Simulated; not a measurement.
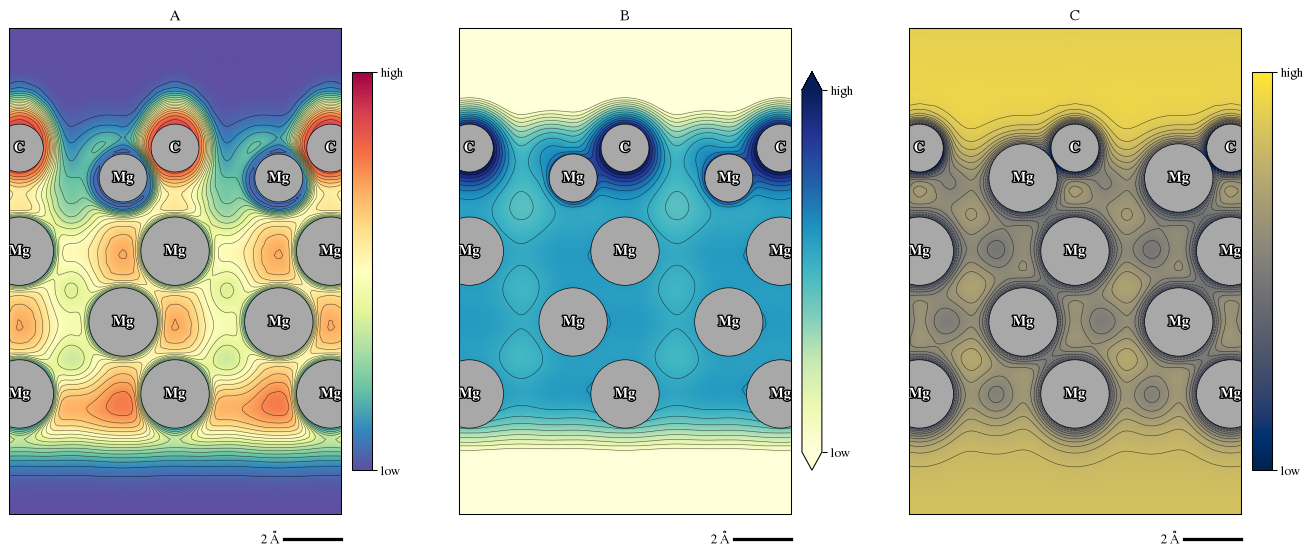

Mg4C (slab): 3 fields on the (110) plane of the calculation cell, a cut from vacuum to vacuum, with unlabelled colour scales. Grey discs cover the atomic cores.

The calculation used DFT LDA, scalar-relativistic, plane waves, PAW.

```xyz
5
Lattice="3.1466 0.0000 0.0000 -1.5733 2.7250 0.0000 0.0000 0.0000 23.0606" Properties=species:S:1:pos:R:3 pbc="T T T"
Mg    1.5733    0.9083    4.0001
Mg    0.0000    1.8167    6.5195
Mg    1.5733    0.9083    8.9987
Mg    0.0000    1.8167   11.5605
C     1.5733    0.9083   12.6086
```

Question: The panels show electron localisation function, electrostatic potential energy of an electron and valence pseudo-density in some order. Assign them.

Answer: Panel A: electron localisation function. Panel B: valence pseudo-density. Panel C: electrostatic potential energy of an electron (low next to the atoms, rising into the space between them).

The LDA relaxation behind this (5 atoms in its input) needed 19 s of wall time on one thread of Arm Neoverse N1, with a peak memory of 0.35 GiB. The host was shared with other jobs. The program was a development build.
